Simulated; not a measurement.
Na$_{2}$Au: single-point calculation

- system: Na$_{2}$Au (I4/mcm, 6 atoms in the cell)
- method: DFT r2SCAN, scalar-relativistic, plane waves, PAW, no spin polarisation

The structure derives from an entry of the Crystallography Open Database. Figures and captions count atoms from 1; the log counts them from 0 in places.

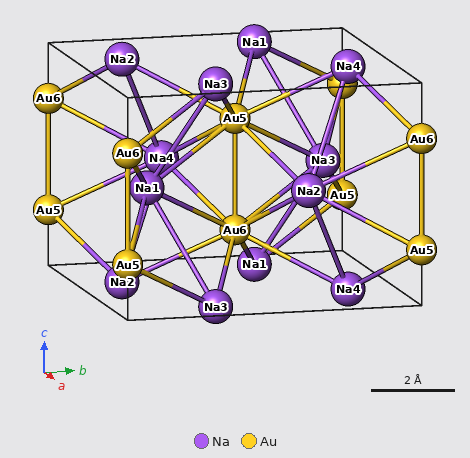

*The structure (ball-and-stick view of the cell 2 times as large as that of the calculation, set on its symmetry axes, seen slightly off an axis; atoms are numbered from 1 in the order of the input). An atom can appear more than once, as a periodic image.*

### Input
```yaml
crystal:
  lattice:
    - [-3.7085, 3.7085, 2.761]
    - [3.7085, -3.7085, 2.761]
    - [3.7085, 3.7085, -2.761]
  atoms:
    - { symbol: Na, position: [0.658, 0.158, 0.816] }
    - { symbol: Na, position: [0.158, 0.342, 0.5] }
    - { symbol: Na, position: [0.342, 0.842, 0.184] }
    - { symbol: Na, position: [0.842, 0.658, 0.5] }
    - { symbol: Au, position: [0.25, 0.25, 0.0] }
    - { symbol: Au, position: [0.75, 0.75, 0.0] }
basis:
  ecutwfc: 500
kpoints:
  mp_grid: { grid: [4, 4, 4] }
hamiltonian:
  xc: r2scan
scf:
  occupations: { method: gaussian, width: 0.1 }
output:
  forces: true
  stress: true
  eigenvalues: true
```

Run as:
```bash
dft run input.yaml --threads 2 --pin off --max-ram 5120MiB --backend cpu --events-out ev --progress --plain --runs-dir out
```

### The program's output
```
Engine: dft, x86_64-unknown-linux-gnu
Pseudopotentials: kind: paw
Pseudopotential: Na, paw, valence charge 9, recommended cutoff 500 eV (meta_gga), Na.paw
Pseudopotential: Au, paw, valence charge 19, recommended cutoff 500 eV (meta_gga), Au.paw
Functional definition: r2SCAN
  parameter k0 = 0.174
  parameter k1 = 0.065
  parameter a1 = 4.9479
  exchange = r2scan_x(k0 = k0, k1 = k1, a1 = a1)
  correlation = r2scan_c
Crystal: 6 atoms, lattice volume = 151.888 Å³
Basis set: ecut = 500 eV, 3823 PW (Γ), exchange–correlation on 180×180×180 points (64 copies of the dense FFT grid, shifted against one another)
Bands: 45, of which v1, the nominal top of the filled ones, is band 37 counted from 1 (36 counted from 0)
Symmetry: 16 space group operations
Space group: I4/mcm (ITA 140), of the structure as read, at distance tolerance 5.3e-5 Å
k-points: 13 of 64
Non-local potential: Na, projectors of the file, l = 0: 3, l = 1: 2, l = 2: 1
Non-local potential: Au, projectors of the file, l = 0: 3, l = 1: 2, l = 2: 2, l = 3: 1
PAW form: soft (Blöchl's): semilocal exchange-correlation on the pseudo side does not see the compensation charge
PAW frozen core: Na, regenerated for the run's functional (the file was generated under x = pbe(κ = 0.804, μ = 0.2195149727645171), c = pbe(β = 0.06672455060314922))
PAW frozen core: Au, regenerated for the run's functional (the file was generated under x = pbe(κ = 0.804, μ = 0.2195149727645171), c = pbe(β = 0.06672455060314922))
PAW one-centre angular grid: Na, 302 points (default); XC on 339 of its mesh's 2595 points in the sphere
PAW one-centre angular grid: Au, 590 points (default); XC on 160 Gauss nodes
Initial density: superposition of atomic densities (neutral atoms: chi_scale 0, normalization atom), corrected by the library's trained network
Initial wavefunctions: pseudopotential atomic-orbital guess
Functional: x = r2scan, c = r2scan; τ floored in thin density (d = 2e-4 eV/Å³)
SCF iter   1: F=—  HF=-32283.218816 eV  |F-HF|=—  |Δ(HF+E_count)|=         —  Δρ=9.69e-3  dr2=1.48e-1  dr2_τ=2.75e-2  ethr=1.77e-3  ⟨swp⟩=7.2  Hψ=2216  notcnv=0  defer=2
preconditioner: auto → Resta (q_TF=auto, 2.420 Å⁻¹)  ε∞=5.0  [insulator: Δε(μ)=0.272 eV  Ē_g=7.653 eV  σ=0.100 eV  W_gap=0.78  n_scr=38 (ndim 8)  ℏωp=15.4 eV  f_vac=0.000  D(μ)=1.90/eV (n_scr^D=12)  ε∞_Penn≈5.0]
SCF iter   2: F=—  HF=-32283.207001 eV  |F-HF|=—  |Δ(HF+E_count)|=   1.18e-2  Δρ=2.96e-3  dr2=1.17e-2  dr2_τ=4.55e-3  ethr=2.00e-4  ⟨swp⟩=3.0  Hψ=1212  notcnv=0  defer=30
SCF iter   3: F=—  HF=-32283.208152 eV  |F-HF|=—  |Δ(HF+E_count)|=   1.15e-3  Δρ=1.17e-3  dr2=2.12e-3  dr2_τ=1.87e-4  ethr=1.58e-5  ⟨swp⟩=2.2  Hψ=888  notcnv=0  defer=17
automatic band count: iteration 3 solves 44 bands in place of 45: the levels show a gap, and the empty bands left out lie too high to hold charge; the band table lists the bands solved (type scf.n_extra_bands for more)
SCF iter   4: F=—  HF=-32283.208658 eV  |F-HF|=—  |Δ(HF+E_count)|=   5.06e-4  Δρ=3.30e-4  dr2=1.72e-4  dr2_τ=1.49e-5  ethr=2.86e-6  ⟨swp⟩=2.1  Hψ=708  notcnv=0  defer=17
SCF iter   5: F=—  HF=-32283.208736 eV  |F-HF|=—  |Δ(HF+E_count)|=   7.85e-5  Δρ=1.03e-4  dr2=2.20e-5  dr2_τ=9.92e-7  ethr=2.33e-7  ⟨swp⟩=2.1  Hψ=982  notcnv=0  defer=17
SCF iter   6: F=—  HF=-32283.208698 eV  |F-HF|=—  |Δ(HF+E_count)|=   3.85e-5  Δρ=3.15e-5  dr2=1.62e-6  dr2_τ=4.40e-8  ethr=2.97e-8  ⟨swp⟩=2.0  Hψ=876  notcnv=0  defer=17
SCF iter   7: F=—  HF=-32283.208699 eV  |F-HF|=—  |Δ(HF+E_count)|=   9.67e-7  Δρ=7.47e-6  dr2=1.81e-7  dr2_τ=6.63e-9  ethr=2.19e-9  ⟨swp⟩=2.0  Hψ=724  notcnv=0  defer=17
SCF iter   8: F=-32283.208699 eV  HF=-32283.208699 eV  |F-HF|=4.70e-9  |Δ(HF+E_count)|=   1.10e-7  Δρ=1.51e-6  dr2=4.73e-9  dr2_τ=1.38e-10  ethr=1.35e-10  ⟨swp⟩=8.2  Hψ=2212  notcnv=0
SCF 1 converged in 8 iterations: F = -32283.208699 eV  dr2 = 4.73e-9
  greatest PAW one-centre occupation: 1.003 electrons in one spin orbital (limit 2), on the Au atom at site 5 (counted from 0), in its partial waves of l = 0
```

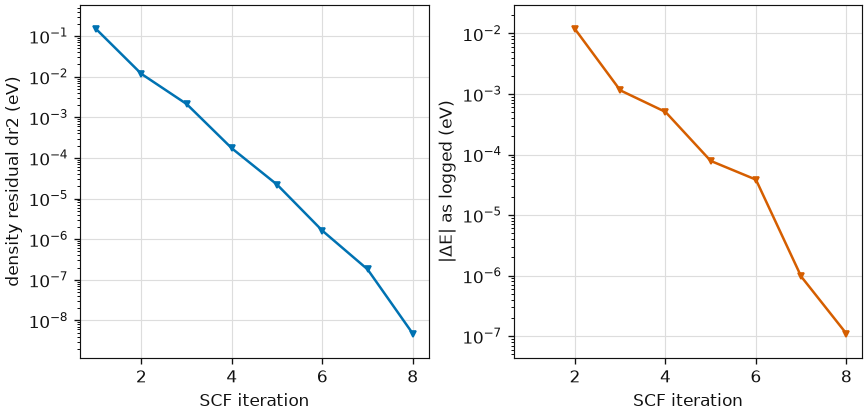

*Convergence of the self-consistent field: density residual dr2 and size of the energy change against the SCF iteration.*

The residual falls at every step.

```
SCF converged after 8 iterations
Free energy (F): -32283.208699 eV
Harris-Foulkes:  -32283.208699 eV  (|F-HF|=4.70e-9)
Internal energy: -32283.199130 eV  (E = F + TS)
E sigma→0 (E₀):  -32283.203914 eV
Entropy (-TS):   -0.009569 eV (-1.595 meV/atom)
Fermi energy:    6.573023 eV
--- Per-component energies (eV) ---
  E_band       = -1803.497354
  E_kinetic    = 1694.103649
  E_local      = -11472.568579  (includes V_loc(G=0)·N_el)
  E_nonlocal   = 611.528576
  E_hartree    = 4548.363250
  E_xc         = -581.976600
  E_vxc        = -835.138508  (∫ρ·V_xc dr)
  E_paw        = -20531.947397  (= ΣΔE_a)
  E_vpaw       = -961.482588  (= ΣTr[D̂ρ^β])
  E_aug_tail   = 0.001457  (compensation charges beyond the density's cutoff)
  E_vtau       = 63.334091  (kinetic-family band-sum trace: ∫τ·v_τ [+ j·A + Jᵃ·Aᵃ] dr)
  E_ewald      = -6550.245770
  E_core_change = -0.457717  (= ΣΔE_core)
  E_smearing   = -0.009569  (= −TS)
  E_closure    = 0.000000  (closes the sum)
  Σ components = -32283.208699   (vs F -32283.208699, Δ=0.00e0)
--- Forces (eV/Å), atoms counted from 1 ---
  atom   1  Na     0.21777109     0.21777109     0.00000000
  atom   2  Na    -0.21777109     0.21777109     0.00000000
  atom   3  Na    -0.21777109    -0.21777109     0.00000000
  atom   4  Na     0.21777109    -0.21777109     0.00000000
  atom   5  Au     0.00000000    -0.00000000     0.00000000
  atom   6  Au     0.00000000     0.00000000     0.00000000
  max |Σ_I F_I| component: 2.30e-17 eV/Å
--- Stress (GPa, compression-positive) ---
       -0.382689       0.000000       0.000000
        0.000000      -0.382689       0.000000
        0.000000      -0.000000      -1.993624
  P = ⅓ Tr σ = -0.9197 GPa (-9.197 kbar)
--- Band table (eV; the first three rows and the last of 13) ---
  k-point 0: bands = ["-101.0896", "-101.0808", "-52.0755", "-51.9064", "-51.9064", "-51.8875", "-51.8875", "-51.8679", "-48.5705", "-48.5680", "-48.5653", "-48.5653", "-19.0368", "-19.0330", "-19.0182", "-19.0182", "-19.0038", "-18.9924", "-18.9924", "-18.9765", "-18.9504", "-18.9504", "-18.9447", "-18.9410", "-0.2737", "1.2929", "1.3278", "1.3278", "2.0126", "2.2082", "2.5874", "2.6420", "3.1538", "3.5295", "3.5295", "7.0418", "7.3220", "7.3220", "8.0586", "8.9112", "9.6306", "9.6306", "9.7903", "10.4506"]
  k-point 1: bands = ["-101.0896", "-101.0808", "-52.0756", "-51.9064", "-51.9064", "-51.8876", "-51.8876", "-51.8679", "-48.5700", "-48.5679", "-48.5658", "-48.5653", "-19.0369", "-19.0280", "-19.0239", "-19.0185", "-18.9961", "-18.9959", "-18.9920", "-18.9787", "-18.9522", "-18.9516", "-18.9447", "-18.9402", "-0.2024", "1.3205", "1.3568", "1.4928", "2.0694", "2.1708", "2.6007", "2.6146", "3.0952", "3.5291", "3.5294", "5.1357", "7.5887", "7.8476", "8.5338", "8.5593", "8.8775", "10.5051", "10.7819", "11.0788"]
  k-point 2: bands = ["-101.0896", "-101.0808", "-52.0756", "-51.9064", "-51.9064", "-51.8876", "-51.8875", "-51.8679", "-48.5695", "-48.5676", "-48.5666", "-48.5653", "-19.0373", "-19.0275", "-19.0195", "-19.0187", "-19.0035", "-18.9917", "-18.9865", "-18.9844", "-18.9536", "-18.9524", "-18.9452", "-18.9392", "-0.1368", "1.3133", "1.3864", "1.7415", "2.1347", "2.2520", "2.5826", "2.6143", "3.0458", "3.5286", "3.5293", "3.9955", "7.5743", "8.0281", "8.4178", "8.5147", "9.1645", "10.0515", "10.8107", "10.8333"]
  k-point 12: bands = ["-101.0896", "-101.0808", "-52.0756", "-51.9064", "-51.9064", "-51.8876", "-51.8876", "-51.8679", "-48.5676", "-48.5675", "-48.5675", "-48.5662", "-19.0382", "-19.0332", "-19.0111", "-19.0065", "-19.0033", "-19.0033", "-18.9865", "-18.9865", "-18.9618", "-18.9466", "-18.9466", "-18.9381", "-0.0630", "1.3772", "1.3772", "1.9790", "2.2349", "2.3393", "2.5467", "2.6297", "2.8841", "3.5284", "3.5284", "5.2390", "5.2390", "6.2591", "6.9570", "7.7568", "11.6771", "11.6771", "12.0196", "12.1224"]
```

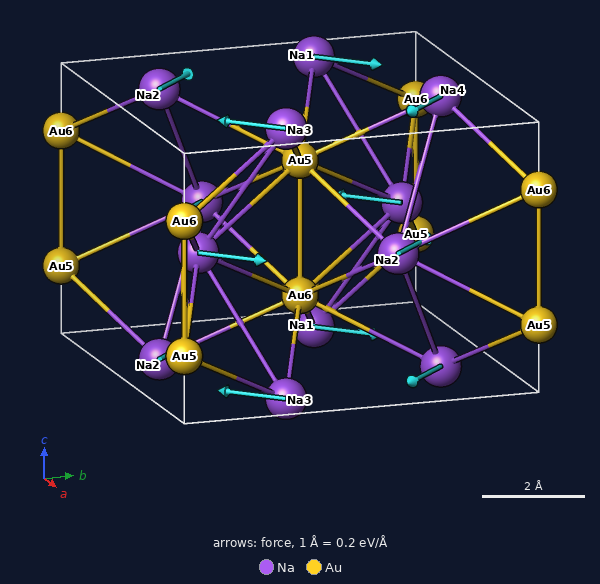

*Forces on the atoms as teal arrows (ball-and-stick view of the cell 2 times as large as that of the calculation, set on its symmetry axes, seen slightly off an axis; atoms are numbered from 1 in the order of the input).*

The largest act on all 4 Na atoms (0.31 eV/Å). The geometry is not a stationary point of this energy.

### Results in brief

| quantity | value |
| --- | --- |
| outcome | converged |
| space group (tolerance 0.01 Å) | I4/mcm (140) |
| electrons treated | 74 |
| free energy | −32283.2087 eV |
| Fermi energy | 6.573 eV |
| gap on the k-point mesh | none (metallic) |
| pressure | −0.92 GPa |
| largest force (length of the vector) | 0.308 eV/Å |
| hardware | 2 threads of Intel Xeon (Granite Rapids), 32 GiB of memory available, shared host |
| wall time | 3.9 s (CPU time 7.4 s) |
| peak memory | 0.9 GiB |

Spin–orbit coupling is left out, which matters for Au.
